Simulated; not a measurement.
## Run report: CH$_{4}$SnTe, molecular dynamics

The run: molecular dynamics of CH$_{4}$SnTe. Method and program: RKS BLYP-d3bjatm/def2-SVP.

The geometry comes from this level: PBE0-D4/def2-TZVP. Figures and captions count atoms from 1; the log counts them from 0 in places.

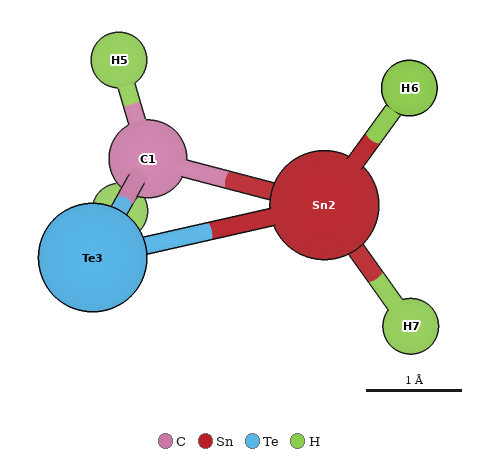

*The starting structure (ball-and-stick view, seen at a tilt; atoms are numbered from 1 in the order of the input). Sticks mark near contacts.*

Bond lengths as drawn: C–H 1.08 Å, C–Sn 2.12 Å, C–Te 2.21 Å, H–Sn 1.70 Å and Sn–Te 2.68 Å.

**Key numbers**

| quantity | value |
| --- | --- |
| outcome | finished |
| mean temperature over the second half | 219 K |
| trajectory | 20 steps, 10 fs |
| ensemble | nvt_langevin |
| temperature in the input | 300 K |
| time step | 0.5 fs |
| potential energy (last step) | −14221.4834 eV |
| mean-field energy (last step) | −14221.0783 eV |
| dispersion energy (last step) | −0.4051 eV |
| SCF solution under orbital rotations (last step) | stable |
| largest force (length of the vector) (last step) | 1.061 eV/Å |
| dipole moment (last step) | 1.61 D |
| hardware | 2 threads of AMD EPYC, 15 GiB of memory available, shared host |
| wall time | 13 s (CPU time 24 s) |
| peak memory | 0.37 GiB |

**Notes**

So short a trajectory is not equilibrated. The logged temperature at the start can lie below the typed one, since it is counted over all degrees of freedom.

**Input file**
```yaml
crystal:
  periodic: [false, false, false]
  atoms:
    - {symbol: C, position_ang: [-0.772733, -0.462934, -0.589856]}
    - {symbol: Sn, position_ang: [0.749220, 0.602905, 0.428299]}
    - {symbol: Te, position_ang: [-0.147737, -1.856380, 1.006668]}
    - {symbol: H, position_ang: [-0.549450, -0.845291, -1.579319]}
    - {symbol: H, position_ang: [-1.796417, -0.128656, -0.465655]}
    - {symbol: H, position_ang: [0.305789, 1.876452, 1.455344]}
    - {symbol: H, position_ang: [2.272628, 0.746003, -0.301181]}
basis:
  gaussian: {orbitals: def2-SVP}
hamiltonian: {xc: {name: BLYP}, dispersion: d3bjatm}
md: {timestep: 0.5 fs, n_steps: 20, ensemble: nvt_langevin, temperature: 300, initial_velocities: maxwell_boltzmann, friction: 0.01, seed: 648}
```

Command:
```bash
dft run in.yaml --threads 2 --pin off --events-out ev --progress --plain --max-ram 4352MiB
```

**Output**
```
Functional definition: BLYP
  name "BLYP"
  cite "Becke, Phys. Rev. A 38, 3098 (1988) doi:10.1103/PhysRevA.38.3098"
  cite "Lee, Yang & Parr, Phys. Rev. B 37, 785 (1988) doi:10.1103/PhysRevB.37.785"
  parameter beta = 0.0042
  parameter a = 0.04918
  parameter b = 0.132
  parameter c = 0.2533
  parameter d = 0.349
  exchange = b88_x(beta = beta)
  correlation = lyp_c(a = a, b = b, c = c, d = d)
1001 factors; their error is unknown
mean field evaluation 1: about -14210.5377 eV, gradient 6.3e1 eV
mean field evaluation 2: about -14174.2572 eV, gradient 1.1e2 eV
mean field evaluation 4: about -14220.9341 eV, gradient 7.6e0 eV
mean field evaluation 8: about -14221.1312 eV, gradient 7.5e-2 eV
mean field evaluation 16: about -14221.1146 eV, gradient 5.2e-5 eV
mean field -14221.11464654 eV, -522.6163238425 hartree, gradient 5.2e-5 eV, S^2 0.000000; 0 other end points of the search recorded, 0 dependent functions left out
the calculation of the forces begins
reference -14221.11497753 eV, -522.6163360064 hartree; 28, 28 occupied and 58, 58 virtual orbitals, 1001 factors
md step     0: t =     0.00 fs  T =   257.1 K  F+E_penalty+E_count = -14221.52455937 eV  E_kin = 0.232668 eV  (26 SCF iters)
these checks for a lower state are left out or cut short: starts, cluster_reference, orbital_swaps, neighbouring_geometries, increment
1001 factors; their error is unknown
mean field -14221.12214903 eV, -522.6165995541 hartree, gradient 2.7e-5 eV, S^2 0.000000; 0 other end points of the search recorded, 0 dependent functions left out
[... from here on the field's lines of each further geometry are left out, up to the last ...]
md step     1: t =     0.50 fs  T =   276.1 K  F+E_penalty+E_count = -14221.53193589 eV  E_kin = 0.249807 eV  (30 SCF iters)
md step     2: t =     1.00 fs  T =   302.4 K  F+E_penalty+E_count = -14221.53655825 eV  E_kin = 0.273575 eV  (30 SCF iters)
md step     3: t =     1.50 fs  T =   308.5 K  F+E_penalty+E_count = -14221.53740970 eV  E_kin = 0.279144 eV  (31 SCF iters)
md step     4: t =     2.00 fs  T =   315.8 K  F+E_penalty+E_count = -14221.53434399 eV  E_kin = 0.285714 eV  (32 SCF iters)
md step     5: t =     2.50 fs  T =   294.5 K  F+E_penalty+E_count = -14221.52937286 eV  E_kin = 0.266485 eV  (31 SCF iters)
md step     6: t =     3.00 fs  T =   256.5 K  F+E_penalty+E_count = -14221.52451746 eV  E_kin = 0.232072 eV  (31 SCF iters)
md step     7: t =     3.50 fs  T =   236.4 K  F+E_penalty+E_count = -14221.52067284 eV  E_kin = 0.213884 eV  (31 SCF iters)
md step     8: t =     4.00 fs  T =   220.3 K  F+E_penalty+E_count = -14221.51828548 eV  E_kin = 0.199343 eV  (30 SCF iters)
md step     9: t =     4.50 fs  T =   231.3 K  F+E_penalty+E_count = -14221.51725757 eV  E_kin = 0.209313 eV  (31 SCF iters)
md step    10: t =     5.00 fs  T =   212.9 K  F+E_penalty+E_count = -14221.51695064 eV  E_kin = 0.192620 eV  (30 SCF iters)
md step    11: t =     5.50 fs  T =   212.6 K  F+E_penalty+E_count = -14221.51652942 eV  E_kin = 0.192376 eV  (31 SCF iters)
md step    12: t =     6.00 fs  T =   205.2 K  F+E_penalty+E_count = -14221.51455091 eV  E_kin = 0.185711 eV  (31 SCF iters)
md step    13: t =     6.50 fs  T =   210.3 K  F+E_penalty+E_count = -14221.51016889 eV  E_kin = 0.190307 eV  (30 SCF iters)
md step    14: t =     7.00 fs  T =   205.5 K  F+E_penalty+E_count = -14221.50341251 eV  E_kin = 0.185945 eV  (31 SCF iters)
md step    15: t =     7.50 fs  T =   219.9 K  F+E_penalty+E_count = -14221.49532032 eV  E_kin = 0.199002 eV  (32 SCF iters)
md step    16: t =     8.00 fs  T =   221.9 K  F+E_penalty+E_count = -14221.48634991 eV  E_kin = 0.200767 eV  (30 SCF iters)
md step    17: t =     8.50 fs  T =   228.2 K  F+E_penalty+E_count = -14221.47801560 eV  E_kin = 0.206503 eV  (29 SCF iters)
md step    18: t =     9.00 fs  T =   235.6 K  F+E_penalty+E_count = -14221.47366059 eV  E_kin = 0.213154 eV  (31 SCF iters)
md step    19: t =     9.50 fs  T =   227.7 K  F+E_penalty+E_count = -14221.47566081 eV  E_kin = 0.206024 eV  (32 SCF iters)
the calculation of the forces begins
reference -14221.07834970 eV, -522.6149899584 hartree; 28, 28 occupied and 58, 58 virtual orbitals, 1001 factors
1001 factors; their error is unknown
mean field evaluation 192: about -14221.0780 eV, gradient 2.3e-3 eV
mean field -14221.07801491 eV, -522.6149776549 hartree, gradient 7.8e-6 eV, S^2 0.000000; 1 other end points of the search recorded, 0 dependent functions left out
the calculation of the forces begins
reference -14221.07834970 eV, -522.6149899584 hartree; 28, 28 occupied and 58, 58 virtual orbitals, 1001 factors
md step    20: t =    10.00 fs  T =   230.8 K  F+E_penalty+E_count = -14221.48310410 eV  E_kin = 0.208848 eV  (29 SCF iters)
```

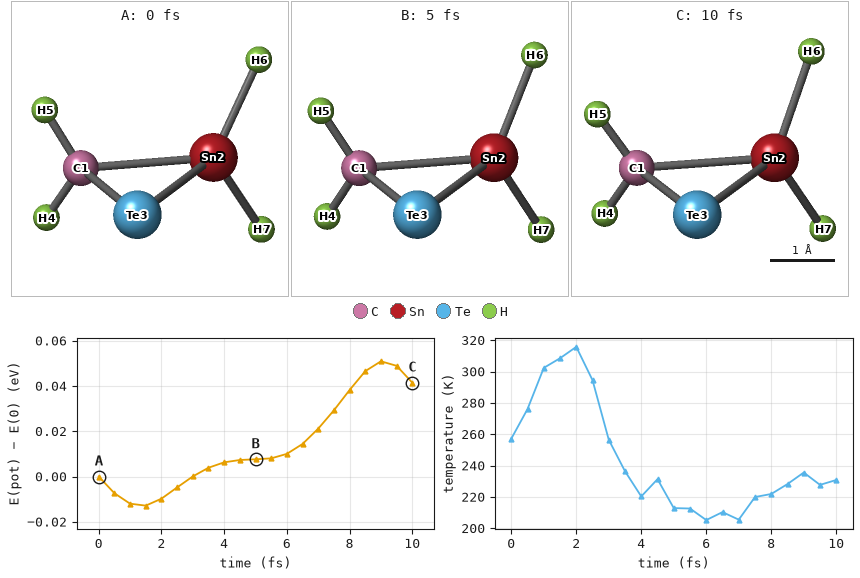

*Frames of the molecular dynamics (ball-and-stick, seen at a tilt) above the curves, on which the letters mark them.*

The trajectory kept here has 21 frames over 10 fs. The temperature starts at 257 K, ranges from 205 to 316 K and averages 219 K over the second half. The potential energy ends 0.041 eV above its first value. After an unweighted best fit of the last frame on the first, the root-mean-square displacement is 0.09 Å.

```
Total energy: -14221.48343889 eV, -522.6298767117 hartree
Atom 0 at    -0.847772    -0.445711    -0.611134 Å, force     0.256903     0.369043     0.705061 eV/Å
Atom 1 at     0.761728     0.615675     0.448550 Å, force    -0.258361     0.786699     0.087353 eV/Å
Atom 2 at    -0.161684    -1.864922     0.991797 Å, force     0.182550    -0.829818     0.183318 eV/Å
Atom 3 at    -0.627582    -0.694198    -1.632579 Å, force     0.234128    -0.554878    -0.873177 eV/Å
Atom 4 at    -1.901649    -0.269893    -0.418116 Å, force    -0.427537     0.513227     0.007043 eV/Å
Atom 5 at     0.138986     1.870261     1.533453 Å, force     0.359546    -0.265735    -0.308922 eV/Å
Atom 6 at     2.294151     0.858073    -0.380363 Å, force    -0.347230    -0.018539     0.199324 eV/Å
Dipole moment:     0.077912     0.294765    -0.139020 e Å
```

**Trajectory as extended XYZ (Å, eV, eV/Å), 21 frames, from step=0 to step=20**
```
7
Properties=species:S:1:pos:R:3:forces:R:3 step=0 time_fs=0.0 energy=-14221.52456 temperature=257.1
C    -0.7727   -0.4629   -0.5899   -0.2746   0.0635  -0.3483
Sn    0.7492    0.6029    0.4283    0.5165   0.7060   0.1240
Te   -0.1477   -1.8564    1.0067   -0.0259  -1.1526   0.7127
H    -0.5494   -0.8453   -1.5793    0.0968  -0.1683  -0.5683
H    -1.7964   -0.1287   -0.4657   -0.5619   0.2105   0.0202
H     0.3058    1.8765    1.4553   -0.1044   0.3021   0.2344
H     2.2726    0.7460   -0.3012    0.3535   0.0388  -0.1747
7
Properties=species:S:1:pos:R:3:forces:R:3 step=1 time_fs=0.5 energy=-14221.53194 temperature=276.1
C    -0.7742   -0.4626   -0.5901   -0.4571   0.1013  -0.4347
Sn    0.7500    0.6032    0.4296    0.4553   0.7013   0.1389
Te   -0.1482   -1.8568    1.0056   -0.0020  -1.1568   0.6923
H    -0.5450   -0.8335   -1.5881    0.0304  -0.1301  -0.3998
H    -1.8075   -0.1368   -0.4565   -0.2967   0.1472  -0.0484
H     0.2967    1.8746    1.4561   -0.0920   0.2962   0.2302
H     2.2698    0.7512   -0.3045    0.3621   0.0409  -0.1786
7
Properties=species:S:1:pos:R:3:forces:R:3 step=2 time_fs=1.0 energy=-14221.53656 temperature=302.4
C    -0.7761   -0.4623   -0.5902   -0.6473   0.1355  -0.5426
Sn    0.7509    0.6035    0.4308    0.4036   0.7045   0.1532
Te   -0.1488   -1.8572    1.0045    0.0215  -1.1587   0.6682
H    -0.5411   -0.8203   -1.5981   -0.0400  -0.0917  -0.2046
H    -1.8200   -0.1454   -0.4479   -0.0157   0.0868  -0.1183
H     0.2870    1.8730    1.4580   -0.0740   0.2809   0.2174
H     2.2683    0.7555   -0.3086    0.3519   0.0427  -0.1733
7
Properties=species:S:1:pos:R:3:forces:R:3 step=3 time_fs=1.5 energy=-14221.53741 temperature=308.5
C    -0.7786   -0.4621   -0.5904   -0.8092   0.1575  -0.6751
Sn    0.7516    0.6039    0.4322    0.3528   0.7121   0.1653
Te   -0.1494   -1.8577    1.0036    0.0430  -1.1581   0.6404
H    -0.5383   -0.8068   -1.6094   -0.1124  -0.0520   0.0173
H    -1.8329   -0.1542   -0.4403    0.2465   0.0385  -0.1829
H     0.2768    1.8715    1.4609   -0.0518   0.2580   0.1975
H     2.2674    0.7599   -0.3132    0.3310   0.0441  -0.1625
7
Properties=species:S:1:pos:R:3:forces:R:3 step=4 time_fs=2.0 energy=-14221.53434 temperature=315.8
C    -0.7815   -0.4617   -0.5907   -0.9342   0.1762  -0.7936
Sn    0.7524    0.6043    0.4335    0.3092   0.7204   0.1720
Te   -0.1500   -1.8581    1.0027    0.0638  -1.1552   0.6108
H    -0.5364   -0.7933   -1.6204   -0.1803  -0.0230   0.2252
H    -1.8450   -0.1629   -0.4328    0.4711   0.0052  -0.2433
H     0.2663    1.8698    1.4646   -0.0279   0.2325   0.1746
H     2.2673    0.7652   -0.3183    0.2983   0.0440  -0.1457
7
Properties=species:S:1:pos:R:3:forces:R:3 step=5 time_fs=2.5 energy=-14221.52937 temperature=294.5
C    -0.7846   -0.4612   -0.5914   -0.9974   0.1884  -0.8786
Sn    0.7532    0.6048    0.4348    0.2778   0.7326   0.1748
Te   -0.1508   -1.8585    1.0019    0.0845  -1.1502   0.5806
H    -0.5344   -0.7798   -1.6301   -0.2395  -0.0105   0.3929
H    -1.8551   -0.1721   -0.4258    0.6264  -0.0048  -0.2957
H     0.2560    1.8677    1.4696   -0.0010   0.2021   0.1463
H     2.2683    0.7705   -0.3241    0.2492   0.0425  -0.1203
7
Properties=species:S:1:pos:R:3:forces:R:3 step=6 time_fs=3.0 energy=-14221.52452 temperature=256.5
C    -0.7878   -0.4607   -0.5921   -0.9839   0.1884  -0.9409
Sn    0.7539    0.6053    0.4361    0.2518   0.7524   0.1796
Te   -0.1515   -1.8588    1.0011    0.1034  -1.1446   0.5525
H    -0.5325   -0.7672   -1.6381   -0.2898  -0.0092   0.5228
H    -1.8623   -0.1816   -0.4196    0.6960   0.0082  -0.3341
H     0.2454    1.8659    1.4758    0.0305   0.1636   0.1097
H     2.2700    0.7749   -0.3305    0.1920   0.0411  -0.0896
7
Properties=species:S:1:pos:R:3:forces:R:3 step=7 time_fs=3.5 energy=-14221.52067 temperature=236.4
C    -0.7912   -0.4601   -0.5930   -0.9147   0.1800  -0.9847
Sn    0.7545    0.6058    0.4372    0.2267   0.7837   0.1910
Te   -0.1522   -1.8591    1.0003    0.1200  -1.1376   0.5257
H    -0.5315   -0.7557   -1.6447   -0.3292  -0.0153   0.6207
H    -1.8671   -0.1907   -0.4143    0.6993   0.0367  -0.3584
H     0.2349    1.8651    1.4829    0.0669   0.1131   0.0622
H     2.2722    0.7793   -0.3365    0.1310   0.0393  -0.0566
7
Properties=species:S:1:pos:R:3:forces:R:3 step=8 time_fs=4.0 energy=-14221.51829 temperature=220.3
C    -0.7948   -0.4593   -0.5941   -0.8157   0.1733  -0.9881
Sn    0.7550    0.6064    0.4383    0.2055   0.8144   0.1991
Te   -0.1529   -1.8595    0.9996    0.1352  -1.1273   0.4981
H    -0.5322   -0.7446   -1.6496   -0.3490  -0.0356   0.6668
H    -1.8703   -0.1999   -0.4099    0.6551   0.0770  -0.3684
H     0.2251    1.8650    1.4899    0.1027   0.0623   0.0142
H     2.2751    0.7843   -0.3423    0.0661   0.0359  -0.0218
7
Properties=species:S:1:pos:R:3:forces:R:3 step=9 time_fs=4.5 energy=-14221.51726 temperature=231.3
C    -0.7984   -0.4582   -0.5954   -0.6883   0.1681  -0.9412
Sn    0.7555    0.6070    0.4393    0.1902   0.8417   0.2015
Te   -0.1535   -1.8599    0.9988    0.1494  -1.1134   0.4687
H    -0.5343   -0.7336   -1.6524   -0.3487  -0.0713   0.6521
H    -1.8720   -0.2097   -0.4064    0.5643   0.1290  -0.3655
H     0.2151    1.8649    1.4965    0.1380   0.0143  -0.0319
H     2.2788    0.7893   -0.3481   -0.0049   0.0315   0.0163
7
Properties=species:S:1:pos:R:3:forces:R:3 step=10 time_fs=5.0 energy=-14221.51695 temperature=212.9
C    -0.8021   -0.4571   -0.5972   -0.5371   0.1681  -0.8408
Sn    0.7560    0.6077    0.4402    0.1695   0.8676   0.2048
Te   -0.1541   -1.8603    0.9981    0.1627  -1.0961   0.4382
H    -0.5376   -0.7232   -1.6533   -0.3286  -0.1200   0.5756
H    -1.8724   -0.2195   -0.4035    0.4326   0.1886  -0.3511
H     0.2050    1.8653    1.5029    0.1734  -0.0345  -0.0789
H     2.2828    0.7950   -0.3528   -0.0724   0.0264   0.0522
7
Properties=species:S:1:pos:R:3:forces:R:3 step=11 time_fs=5.5 energy=-14221.51653 temperature=212.6
C    -0.8061   -0.4562   -0.5991   -0.3794   0.1792  -0.6834
Sn    0.7565    0.6084    0.4410    0.1426   0.8902   0.2065
Te   -0.1547   -1.8607    0.9975    0.1745  -1.0769   0.4091
H    -0.5426   -0.7144   -1.6519   -0.2877  -0.1796   0.4342
H    -1.8723   -0.2289   -0.4014    0.2771   0.2495  -0.3264
H     0.1954    1.8664    1.5086    0.2071  -0.0826  -0.1247
H     2.2867    0.8014   -0.3568   -0.1342   0.0202   0.0847
7
Properties=species:S:1:pos:R:3:forces:R:3 step=12 time_fs=6.0 energy=-14221.51455 temperature=205.2
C    -0.8104   -0.4554   -0.6010   -0.1986   0.1889  -0.5042
Sn    0.7570    0.6091    0.4419    0.1148   0.9055   0.2023
Te   -0.1553   -1.8611    0.9970    0.1841  -1.0562   0.3825
H    -0.5484   -0.7076   -1.6490   -0.2350  -0.2399   0.2598
H    -1.8717   -0.2379   -0.4004    0.0899   0.3132  -0.2894
H     0.1866    1.8676    1.5139    0.2380  -0.1257  -0.1665
H     2.2907    0.8073   -0.3605   -0.1932   0.0143   0.1155
7
Properties=species:S:1:pos:R:3:forces:R:3 step=13 time_fs=6.5 energy=-14221.51017 temperature=210.3
C    -0.8149   -0.4546   -0.6027    0.0224   0.1927  -0.3271
Sn    0.7575    0.6099    0.4428    0.0821   0.9082   0.1927
Te   -0.1561   -1.8615    0.9965    0.1920  -1.0337   0.3574
H    -0.5546   -0.7020   -1.6455   -0.1767  -0.2988   0.0730
H    -1.8702   -0.2466   -0.4005   -0.1412   0.3812  -0.2381
H     0.1786    1.8681    1.5186    0.2637  -0.1585  -0.1993
H     2.2939    0.8131   -0.3640   -0.2424   0.0089   0.1413
7
Properties=species:S:1:pos:R:3:forces:R:3 step=14 time_fs=7.0 energy=-14221.50341 temperature=205.5
C    -0.8195   -0.4539   -0.6040    0.2474   0.1982  -0.1554
Sn    0.7580    0.6107    0.4437    0.0360   0.9018   0.1843
Te   -0.1568   -1.8620    0.9959    0.1981  -1.0107   0.3332
H    -0.5621   -0.6971   -1.6418   -0.1104  -0.3569  -0.1191
H    -1.8689   -0.2544   -0.4017   -0.3834   0.4466  -0.1756
H     0.1710    1.8679    1.5227    0.2856  -0.1837  -0.2255
H     2.2953    0.8191   -0.3671   -0.2733   0.0047   0.1581
7
Properties=species:S:1:pos:R:3:forces:R:3 step=15 time_fs=7.5 energy=-14221.49532 temperature=219.9
C    -0.8242   -0.4532   -0.6051    0.4081   0.2210   0.0446
Sn    0.7586    0.6114    0.4445   -0.0164   0.8905   0.1747
Te   -0.1576   -1.8624    0.9953    0.2020  -0.9866   0.3085
H    -0.5718   -0.6932   -1.6378   -0.0323  -0.4178  -0.3333
H    -1.8692   -0.2605   -0.4033   -0.5721   0.4973  -0.1163
H     0.1637    1.8675    1.5263    0.3053  -0.2055  -0.2485
H     2.2957    0.8252   -0.3701   -0.2946   0.0012   0.1703
7
Properties=species:S:1:pos:R:3:forces:R:3 step=16 time_fs=8.0 energy=-14221.48635 temperature=221.9
C    -0.8290   -0.4523   -0.6066    0.4883   0.2627   0.2885
Sn    0.7593    0.6122    0.4454   -0.0616   0.8768   0.1574
Te   -0.1584   -1.8629    0.9946    0.2028  -0.9595   0.2826
H    -0.5829   -0.6906   -1.6335    0.0548  -0.4823  -0.5765
H    -1.8717   -0.2651   -0.4052   -0.6872   0.5308  -0.0675
H     0.1571    1.8678    1.5293    0.3234  -0.2257  -0.2699
H     2.2967    0.8310   -0.3735   -0.3205  -0.0028   0.1854
7
Properties=species:S:1:pos:R:3:forces:R:3 step=17 time_fs=8.5 energy=-14221.47802 temperature=228.2
C    -0.8339   -0.4508   -0.6081    0.5114   0.3090   0.5317
Sn    0.7600    0.6130    0.4462   -0.1060   0.8605   0.1383
Te   -0.1592   -1.8633    0.9940    0.2001  -0.9287   0.2555
H    -0.5945   -0.6892   -1.6296    0.1395  -0.5417  -0.8091
H    -1.8761   -0.2684   -0.4080   -0.7409   0.5507  -0.0266
H     0.1513    1.8683    1.5315    0.3383  -0.2426  -0.2874
H     2.2975    0.8372   -0.3762   -0.3424  -0.0072   0.1976
7
Properties=species:S:1:pos:R:3:forces:R:3 step=18 time_fs=9.0 energy=-14221.47366 temperature=235.6
C    -0.8387   -0.4492   -0.6095    0.4807   0.3485   0.7096
Sn    0.7606    0.6139    0.4470   -0.1578   0.8388   0.1213
Te   -0.1600   -1.8638    0.9933    0.1953  -0.8958   0.2288
H    -0.6066   -0.6894   -1.6276    0.2063  -0.5812  -0.9652
H    -1.8824   -0.2702   -0.4113   -0.7228   0.5557   0.0035
H     0.1467    1.8689    1.5331    0.3485  -0.2548  -0.2996
H     2.2972    0.8441   -0.3777   -0.3503  -0.0114   0.2016
7
Properties=species:S:1:pos:R:3:forces:R:3 step=19 time_fs=9.5 energy=-14221.47566 temperature=227.7
C    -0.8433   -0.4475   -0.6105    0.3950   0.3688   0.7647
Sn    0.7612    0.6148    0.4478   -0.2098   0.8144   0.1046
Te   -0.1608   -1.8644    0.9926    0.1895  -0.8626   0.2045
H    -0.6180   -0.6911   -1.6288    0.2382  -0.5854  -0.9840
H    -1.8909   -0.2708   -0.4148   -0.6175   0.5433   0.0157
H     0.1428    1.8697    1.5338    0.3553  -0.2631  -0.3071
H     2.2959    0.8514   -0.3791   -0.3508  -0.0154   0.2015
7
Properties=species:S:1:pos:R:3:forces:R:3 step=20 time_fs=10.0 energy=-14221.48310 temperature=230.8
C    -0.8478   -0.4457   -0.6111    0.2569   0.3690   0.7051
Sn    0.7617    0.6157    0.4486   -0.2584   0.7867   0.0874
Te   -0.1617   -1.8649    0.9918    0.1825  -0.8298   0.1833
H    -0.6276   -0.6942   -1.6326    0.2341  -0.5549  -0.8732
H    -1.9016   -0.2699   -0.4181   -0.4275   0.5132   0.0070
H     0.1390    1.8703    1.5335    0.3595  -0.2657  -0.3089
H     2.2942    0.8581   -0.3804   -0.3472  -0.0185   0.1993
```

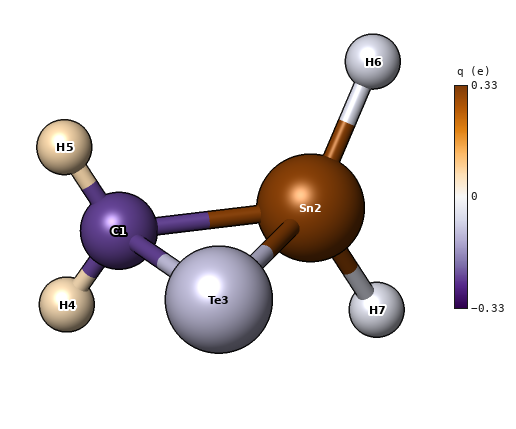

*Mulliken charges, as the colour of each atom (ball-and-stick view, seen at a tilt; atoms are numbered from 1 in the order of the input).*

By element: C −0.24, Sn +0.31, Te −0.10 and H −0.06 to +0.07 e.
